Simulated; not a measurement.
# SiH₄ (singlet): inputs that go wrong at distance H1–H2 along a hydrogen transfer = 0.840 Å

2 inputs are run for SiH₄ (singlet) as typed; the log has to tell whether the result can be used and what must change.

The runs use an electronic-structure code, Gaussian basis; the settings change from run to run.

### 1 What is computed

The geometry derives from fragments relaxed apart (PBE0/def2-TZVP) and kept rigid, so it is no stationary point. A hydrogen atom is moved between rigid fragments.

5 atoms, charge 0, spin multiplicity 1.

Atoms are counted from 1 here; the program's logs count them from 0.

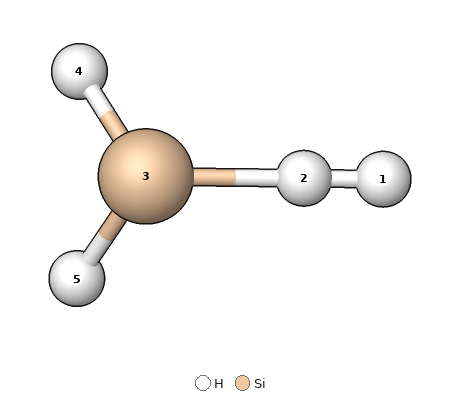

The geometry (hydrogen white, silicon light orange); atoms are numbered from 1 in the order of the file.

Coordinates:

```mol
H4Si
  3D, bonds by distance, orders not assigned

  5  4  0  0  0  0  0  0  0  0999 V2000
   -2.4229    0.0549    0.0000 H   0  0
   -1.5829    0.0549    0.0000 H   0  0
    0.0931    0.0549    0.0000 Si  0  0
    0.7053   -0.8194    1.0900 H   0  0
    0.7053   -0.8194   -1.0900 H   0  0
  1  2  8  0
  2  3  8  0
  3  4  8  0
  3  5  8  0
M  END
```

### 2 Try 1

in.yaml reads:

```yaml
crystal:
  periodic: [false, false, false]
  atoms:
    - {symbol: H, position_ang: [-2.422866, 0.054876, 0.000000]}
    - {symbol: H, position_ang: [-1.582866, 0.054876, 0.000000]}
    - {symbol: Si, position_ang: [0.093134, 0.054876, 0.000000]}
    - {symbol: H, position_ang: [0.705314, -0.819409, 1.090012]}
    - {symbol: H, position_ang: [0.705314, -0.819409, -1.090012]}
basis:
  gaussian: {orbitals: cc-pVDZ}
correlation: {active_space: {window: {electrons: 2, orbitals: 2}, states: [{multiplicity: 1, weights: [0.5, 1, 0.5, 0.5]}, {multiplicity: 3, weights: [1]}]}}
output: {forces: true}
```

The run is started by

```bash
dft run in.yaml --threads 1 --pin off --events-out ev --progress --plain --max-ram 2393MiB
```

The program printed:

```text
Functional definition: HF
  name "HF"
  cite "Fock, Z. Phys. 61, 126 (1930) doi:10.1007/BF01340294"
  parent pbe
  exchange = exact_x
  correlation = 0
692 factors; integrals over basis functions are off by at most 2.0e-7 eV
mean field evaluation 1: about -7920.7622 eV, gradient 9.5e0 eV
mean field evaluation 2: about -7920.7636 eV, gradient 9.5e0 eV
mean field evaluation 4: about -7921.2919 eV, gradient 5.3e-1 eV
mean field evaluation 8: about -7921.2943 eV, gradient 5.0e-4 eV
mean field -7921.29429592 eV, -291.1021961290 hartree, gradient 9.1e-7 eV, S^2 0.000000; 0 other end points of the search recorded, 0 dependent functions left out
reference -7921.29429592 eV, -291.1021961290 hartree; 9, 9 occupied and 29, 29 virtual orbitals, 692 factors
Error: 4 states are sought, and the space of determinants holds 3 states of this symmetry and spin
```

It took 0.3 s on 1 thread of Arm Neoverse V1, shared host.

**Diagnosis.** The run stopped with an error. It says: «4 states are sought, and the space of determinants holds 3 states of this symmetry and spin». Cure: ask for fewer states or enlarge the space.

### 3 Try 2

in.yaml reads:

```yaml
crystal:
  periodic: [false, false, false]
  atoms:
    - {symbol: H, position_ang: [-2.422866, 0.054876, 0.000000]}
    - {symbol: H, position_ang: [-1.582866, 0.054876, 0.000000]}
    - {symbol: Si, position_ang: [0.093134, 0.054876, 0.000000]}
    - {symbol: H, position_ang: [0.705314, -0.819409, 1.090012]}
    - {symbol: H, position_ang: [0.705314, -0.819409, -1.090012]}
basis:
  gaussian: {orbitals: STO-3G}
magnetization: {spin_polarized: false}
hamiltonian: {xc: {name: PBE}}
correlation: {method: mp2, frozen_orbitals: {H: 9}}
accuracy: high
scf: {omitted_lower_state_checks: [cluster_reference]}
```

Same command.

The program printed:

```text
Functional definition: PBE
  name "PBE"
  cite "Perdew, Burke & Ernzerhof, Phys. Rev. Lett. 77, 3865 (1996) doi:10.1103/PhysRevLett.77.3865"
  parent pbe
  parameter kappa = 0.804
  parameter beta = 0.06672455060314922
  exchange = pbe_x(kappa = kappa, mu = beta*pi^2/3)
  correlation = pbe_c(beta = beta)
these checks for a lower state are left out or cut short: cluster_reference
Error: "frozen_orbitals" has no count for Si
```

Wall time 0.06 s (1 thread of Arm Neoverse V1, shared host).

What is wrong: The run was refused. The frozen-orbital counts are incomplete or too large. Fix: leave frozen_orbitals out, or give each element a count that its core has.

### 4 How the runs ended

| try | level | ended | cause | time |
| --- | --- | --- | --- | --- |
| 1 | CASSCF(2,2)/cc-pVDZ | stopped by an error | 4 states are sought, and the space of determinants holds 3 states of this symmetry and spin | 0.3 s |
| 2 | MP2/STO-3G | refused | the frozen-orbital counts are incomplete or too large | 0.06 s |

1 stopped by an error, 1 refused.
